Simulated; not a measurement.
## Field-gradient calculation, with input and output: K$_{2}$CrSO$_{7}$ (part 1 of 3)

- system: K$_{2}$CrSO$_{7}$ (P2₁/c, 44 atoms in the cell)
- method: DFT, r2SCAN, plane-wave PAW, default files, scalar-relativistic, no spin polarisation

The structure derives from a Materials Project entry. It belongs to a series of runs on one base structure; here: functional r2SCAN.

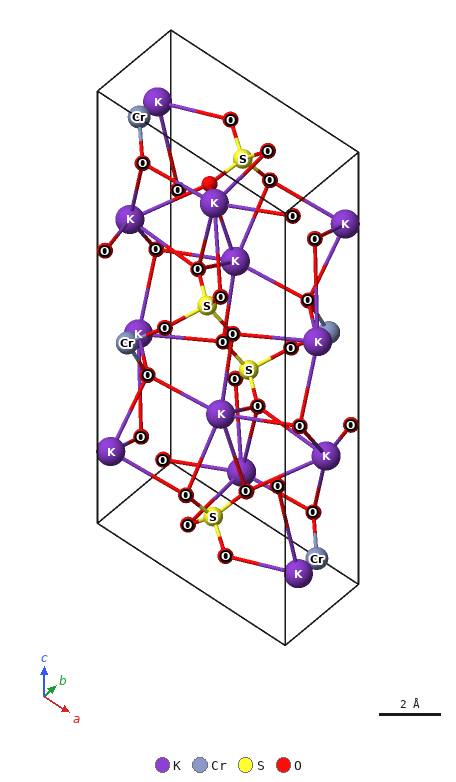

**Figure 1.** The structure (ball-and-stick view of the cell of the calculation, seen slightly off an axis).

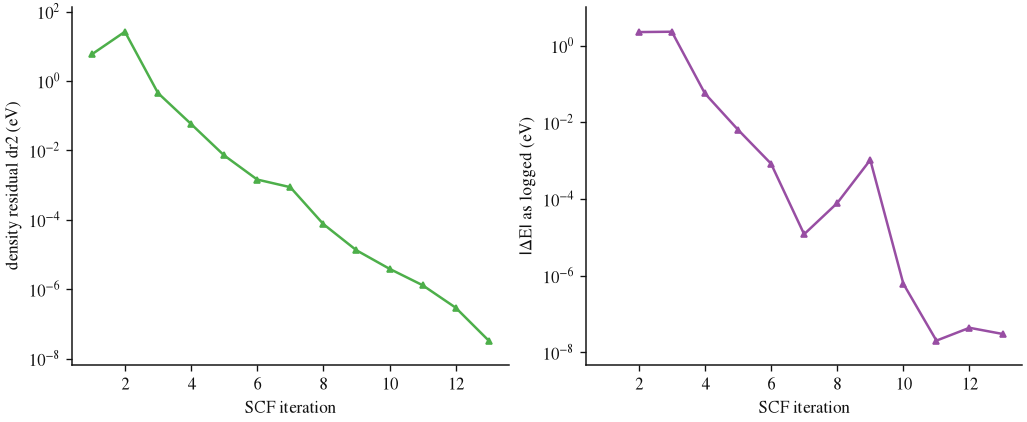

**Figure 2.** Convergence of the self-consistent field: density residual dr2 and size of the energy change against the SCF iteration. The residual comes down, with one marked jump up, by a factor of about 4, at step 2.

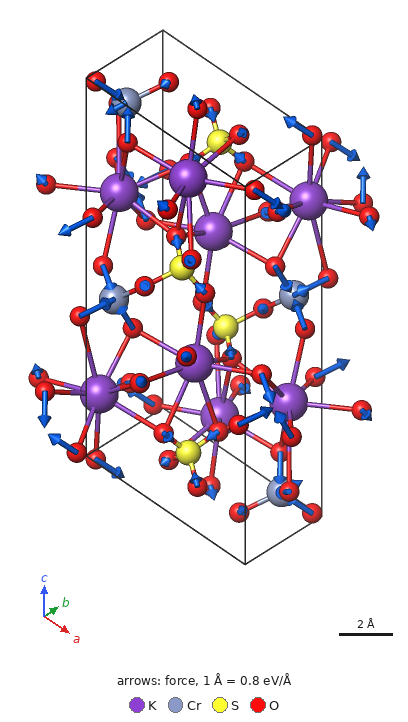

**Figure 3.** Forces on the atoms as blue arrows (ball-and-stick view of the cell of the calculation, seen slightly off an axis; bonded neighbours outside the cell are drawn too); the smallest are left out. The largest act on O25, O33, O35, O39 (1.30 eV/Å); O17, O21, O22, O24, O31, O37 and 2 more (1.21 eV/Å); all 4 Cr atoms (0.77 eV/Å); O20, O27, O29, O30, O32, O36 and 2 more (0.53 eV/Å), among others. Atoms are counted from 1 in the order of the input and aren't labelled in the picture. The geometry is not a stationary point of this energy.

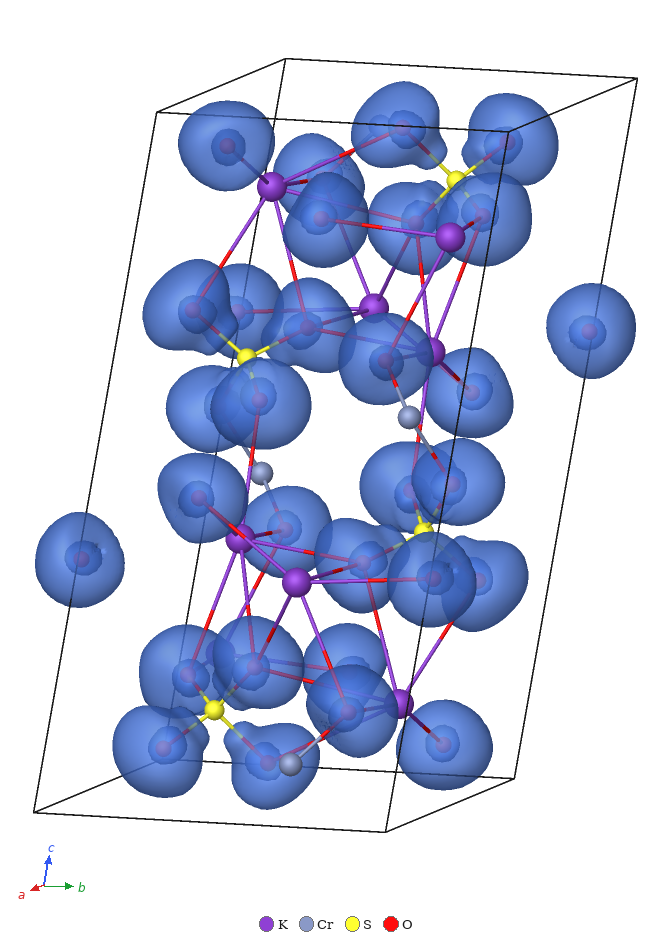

**Figure 4.** Isosurface of the electron localisation function at 0.7 (blue), seen slightly off an axis. Core shells and regions of very low density are left out. Sticks mark near contacts. The outline is the cell set on symmetry axes. Along the contacts the grid gives the following. S–O (1.46 Å): the ELF peaks at about 0.80 between the atoms, which marks a polar covalent bond. Cr–O (1.62 Å): the ELF is about 0.35 at the midpoint. The fields are those of the smooth PAW valence density.

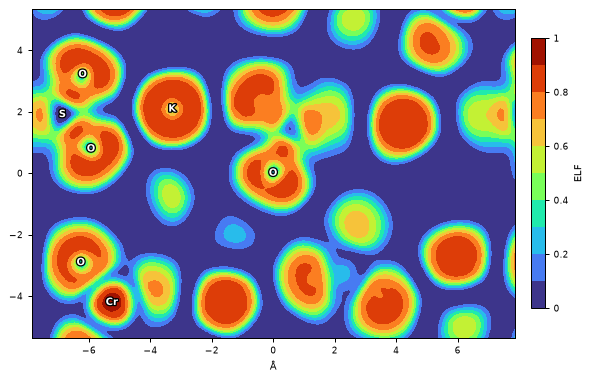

**Figure 5.** ELF on the (110) plane of the conventional cell. Atoms in the plane: K, Cr, S and O. S–O (1.46 Å): the ELF peaks at about 0.80 between the atoms (a shared but strongly polarised pair). Cr–O (1.64 Å): the ELF is about 0.35 at the midpoint. The strong features right at K and Cr lie inside the PAW spheres (semicore, d or f shells) and say nothing about bonding.

The input and output of the run follow.

Input file
```yaml
crystal:
  lattice:
    - [7.5303, 0.0, 0.0]
    - [0.0, 7.523054, 0.0]
    - [-7.195419, 0.0, 13.18814]
  atoms:
    - { symbol: K, position: [0.023813, 0.380578, 0.655928] }
    - { symbol: K, position: [0.541704, 0.207382, 0.86416] }
    - { symbol: K, position: [0.976187, 0.880578, 0.844072] }
    - { symbol: K, position: [0.541704, 0.292618, 0.36416] }
    - { symbol: K, position: [0.458296, 0.792618, 0.13584] }
    - { symbol: K, position: [0.458296, 0.707382, 0.63584] }
    - { symbol: K, position: [0.976187, 0.619422, 0.344072] }
    - { symbol: K, position: [0.023813, 0.119422, 0.155928] }
    - { symbol: Cr, position: [0.092614, 0.331339, 0.919508] }
    - { symbol: Cr, position: [0.907386, 0.668661, 0.080492] }
    - { symbol: Cr, position: [0.907386, 0.831339, 0.580492] }
    - { symbol: Cr, position: [0.092614, 0.168661, 0.419508] }
    - { symbol: S, position: [0.497152, 0.708848, 0.883538] }
    - { symbol: S, position: [0.502848, 0.208848, 0.616462] }
    - { symbol: S, position: [0.502848, 0.291152, 0.116462] }
    - { symbol: S, position: [0.497152, 0.791152, 0.383538] }
    - { symbol: O, position: [0.844034, 0.715473, 0.653158] }
    - { symbol: O, position: [0.627057, 0.074396, 0.690738] }
    - { symbol: O, position: [0.322869, 0.092061, 0.530401] }
    - { symbol: O, position: [0.593455, 0.832846, 0.843926] }
    - { symbol: O, position: [0.961617, 0.20304, 0.954482] }
    - { symbol: O, position: [0.155966, 0.215473, 0.846842] }
    - { symbol: O, position: [0.372943, 0.574396, 0.809262] }
    - { symbol: O, position: [0.038383, 0.79696, 0.045518] }
    - { symbol: O, position: [0.961215, 0.996555, 0.358793] }
    - { symbol: O, position: [0.322869, 0.407939, 0.030401] }
    - { symbol: O, position: [0.603697, 0.299294, 0.56663] }
    - { symbol: O, position: [0.372943, 0.925604, 0.309262] }
    - { symbol: O, position: [0.396303, 0.799294, 0.93337] }
    - { symbol: O, position: [0.593455, 0.667154, 0.343926] }
    - { symbol: O, position: [0.961617, 0.29696, 0.454482] }
    - { symbol: O, position: [0.396303, 0.700706, 0.43337] }
    - { symbol: O, position: [0.038785, 0.003445, 0.641207] }
    - { symbol: O, position: [0.677131, 0.907939, 0.469599] }
    - { symbol: O, position: [0.038785, 0.496555, 0.141207] }
    - { symbol: O, position: [0.406545, 0.332846, 0.656074] }
    - { symbol: O, position: [0.155966, 0.284527, 0.346842] }
    - { symbol: O, position: [0.603697, 0.200706, 0.06663] }
    - { symbol: O, position: [0.961215, 0.503445, 0.858793] }
    - { symbol: O, position: [0.627057, 0.425604, 0.190738] }
    - { symbol: O, position: [0.677131, 0.592061, 0.969599] }
    - { symbol: O, position: [0.038383, 0.70304, 0.545518] }
    - { symbol: O, position: [0.406545, 0.167154, 0.156074] }
    - { symbol: O, position: [0.844034, 0.784527, 0.153158] }
kpoints:
  mp_grid: { grid: [4, 3, 2] }
scf:
  occupations: { method: fermi_dirac, width: 0.02 }
hamiltonian:
  xc: r2scan
  pseudopotentials: { kind: paw }
output:
  forces: true
  stress: true
  populations: true
  efg:
    quadrupole_moments_barn: { K: 0.0603, Cr: -0.15, S: -0.0694, O: -0.02558 }
    contact_densities: true
  write_density: true
  write_potential: true
  elf: true
  volumetric_format: npy
```

Run as:
```bash
dft run input.yaml --threads 1 --pin off --max-ram 3072MiB --backend cpu --events-out ev --progress --plain --runs-dir out
```

Output
```
Engine: dft, x86_64-unknown-linux-gnu
Pseudopotentials: kind: paw
Pseudopotential: K, paw, valence charge 9, recommended cutoff 500 eV (meta_gga), K.paw
Pseudopotential: Cr, paw, valence charge 14, recommended cutoff 500 eV (meta_gga), Cr.paw
Pseudopotential: S, paw, valence charge 6, recommended cutoff 500 eV (meta_gga), S.paw
Pseudopotential: O, paw, valence charge 6, recommended cutoff 500 eV (meta_gga), O.paw
Functional definition: r2SCAN
  parameter k0 = 0.174
  parameter k1 = 0.065
  parameter a1 = 4.9479
  exchange = r2scan_x(k0 = k0, k1 = k1, a1 = a1)
  correlation = r2scan_c
Crystal: 44 atoms, lattice volume = 747.119 Å³
Basis set: ecut = 500 eV, 19013 PW (Γ), exchange–correlation on 240×240×480 points (64 copies of the dense FFT grid, shifted against one another)
Bands: 204, of which v1, the nominal top of the filled ones, is band 160 counted from 1 (159 counted from 0)
Symmetry: 4 space group operations
Space group: P21/c (ITA 14), of the structure as read, at distance tolerance 9.1e-5 Å
k-points: 12 of 24
Non-local potential: K, projectors of the file, l = 0: 3, l = 1: 2, l = 2: 2
Non-local potential: Cr, projectors of the file, l = 0: 3, l = 1: 2, l = 2: 3, l = 3: 1
Non-local potential: S, projectors of the file, l = 0: 2, l = 1: 2, l = 2: 2
Non-local potential: O, projectors of the file, l = 0: 2, l = 1: 2, l = 2: 1
PAW form: soft (Blöchl's): semilocal exchange-correlation on the pseudo side does not see the compensation charge
PAW frozen core: K, regenerated for the run's functional (the file was generated under x = pbe(κ = 0.804, μ = 0.2195149727645171), c = pbe(β = 0.06672455060314922))
PAW frozen core: Cr, regenerated for the run's functional (the file was generated under x = pbe(κ = 0.804, μ = 0.2195149727645171), c = pbe(β = 0.06672455060314922))
PAW frozen core: S, regenerated for the run's functional (the file was generated under x = pbe(κ = 0.804, μ = 0.2195149727645171), c = pbe(β = 0.06672455060314922))
PAW frozen core: O, regenerated for the run's functional (the file was generated under x = pbe(κ = 0.804, μ = 0.2195149727645171), c = pbe(β = 0.06672455060314922))
PAW one-centre angular grid: K, 302 points (default); XC on 160 Gauss nodes
PAW one-centre angular grid: Cr, 590 points (default); XC on 160 Gauss nodes
PAW one-centre angular grid: S, 302 points (default); XC on 160 Gauss nodes
PAW one-centre angular grid: O, 302 points (default); XC on 160 Gauss nodes
Initial density: superposition of atomic densities (neutral atoms: chi_scale 0, normalization atom), corrected by the library's trained network
Initial wavefunctions: pseudopotential atomic-orbital guess
Functional: x = r2scan, c = r2scan; τ floored in thin density (d = 2e-4 eV/Å³)
SCF iter   1: F=—  HF=-45426.050695 eV  |F-HF|=—  |Δ(HF+E_count)|=         —  Δρ=2.47e-2  dr2=5.85e0  dr2_τ=3.25e0  ethr=1.77e-3  ⟨swp⟩=5.0  Hψ=9920  notcnv=0  defer=278
preconditioner: auto → Resta (q_TF=auto, 2.369 Å⁻¹)  ε∞=3.4  [insulator: Δε(μ)=3.333 eV  Ē_g=14.606 eV  σ=0.020 eV  W_gap=1.00  n_scr=164 (ndim 8)  ℏωp=22.4 eV  f_vac=0.181  D(μ)=0.00/eV (n_scr^D=0)  ε∞_Penn≈3.4]
SCF iter   2: F=—  HF=-45428.323085 eV  |F-HF|=—  |Δ(HF+E_count)|=    2.27e0  Δρ=5.64e-2  dr2=2.62e1  dr2_τ=1.15e0  ethr=1.77e-3  ⟨swp⟩=3.0  Hψ=5028  notcnv=0  defer=384  recentre
SCF iter   3: F=—  HF=-45426.003857 eV  |F-HF|=—  |Δ(HF+E_count)|=    2.32e0  Δρ=6.91e-3  dr2=4.48e-1  dr2_τ=1.19e-2  ethr=1.77e-3  ⟨swp⟩=3.0  Hψ=4224  notcnv=0  defer=384
SCF iter   4: F=—  HF=-45425.946912 eV  |F-HF|=—  |Δ(HF+E_count)|=   5.69e-2  Δρ=2.98e-3  dr2=5.75e-2  dr2_τ=4.33e-3  ethr=1.40e-4  ⟨swp⟩=2.0  Hψ=2964  notcnv=0  defer=384
SCF iter   5: F=—  HF=-45425.940464 eV  |F-HF|=—  |Δ(HF+E_count)|=   6.45e-3  Δρ=9.47e-4  dr2=7.16e-3  dr2_τ=7.10e-4  ethr=1.80e-5  ⟨swp⟩=2.0  Hψ=3120  notcnv=0  defer=384
SCF iter   6: F=—  HF=-45425.939627 eV  |F-HF|=—  |Δ(HF+E_count)|=   8.37e-4  Δρ=3.92e-4  dr2=1.44e-3  dr2_τ=1.52e-4  ethr=2.24e-6  ⟨swp⟩=2.0  Hψ=3177  notcnv=0  defer=384
SCF iter   7: F=—  HF=-45425.939639 eV  |F-HF|=—  |Δ(HF+E_count)|=   1.21e-5  Δρ=3.22e-4  dr2=8.68e-4  dr2_τ=1.05e-4  ethr=4.49e-7  ⟨swp⟩=2.0  Hψ=3456  notcnv=0  defer=384
SCF iter   8: F=—  HF=-45425.939560 eV  |F-HF|=—  |Δ(HF+E_count)|=   7.86e-5  Δρ=1.09e-4  dr2=7.50e-5  dr2_τ=6.24e-6  ethr=2.71e-7  ⟨swp⟩=2.0  Hψ=3351  notcnv=0  defer=384
SCF iter   9: F=—  HF=-45425.938513 eV  |F-HF|=—  |Δ(HF+E_count)|=   1.05e-3  Δρ=4.01e-5  dr2=1.32e-5  dr2_τ=1.00e-6  ethr=2.34e-8  ⟨swp⟩=2.0  Hψ=3888  notcnv=0  defer=384
SCF iter  10: F=—  HF=-45425.938512 eV  |F-HF|=—  |Δ(HF+E_count)|=   6.17e-7  Δρ=2.17e-5  dr2=3.86e-6  dr2_τ=3.97e-7  ethr=4.14e-9  ⟨swp⟩=2.0  Hψ=3885  notcnv=0  defer=384
SCF iter  11: F=—  HF=-45425.938512 eV  |F-HF|=—  |Δ(HF+E_count)|=   2.03e-8  Δρ=1.28e-5  dr2=1.30e-6  dr2_τ=1.73e-7  ethr=1.21e-9  ⟨swp⟩=2.0  Hψ=3456  notcnv=0  defer=384
SCF iter  12: F=—  HF=-45425.938512 eV  |F-HF|=—  |Δ(HF+E_count)|=   4.39e-8  Δρ=6.40e-6  dr2=2.93e-7  dr2_τ=1.60e-8  ethr=4.07e-10  ⟨swp⟩=2.0  Hψ=2825  notcnv=0  defer=384
SCF iter  13: F=-45425.938512 eV  HF=-45425.938512 eV  |F-HF|=2.26e-9  |Δ(HF+E_count)|=   3.03e-8  Δρ=2.07e-6  dr2=3.29e-8  dr2_τ=3.55e-9  ethr=3.13e-11  ⟨swp⟩=19.0  Hψ=19682  notcnv=0
SCF 1 converged in 13 iterations: F = -45425.938512 eV  dr2 = 3.29e-8
  greatest PAW one-centre occupation: 1.000 electrons in one spin orbital (limit 2), on the Cr atom at site 11 (counted from 0), in its partial waves of l = 0
SCF converged after 13 iterations
Free energy (F): -45425.938512 eV
Harris-Foulkes:  -45425.938512 eV  (|F-HF|=2.26e-9)
Internal energy: -45425.938512 eV  (E = F + TS)
E sigma→0 (E₀):  -45425.938512 eV
Fermi energy:    2.984781 eV
```

The run behind this (44 atoms in its input) took 6 min on one thread (processor not recorded). The program was a development build.
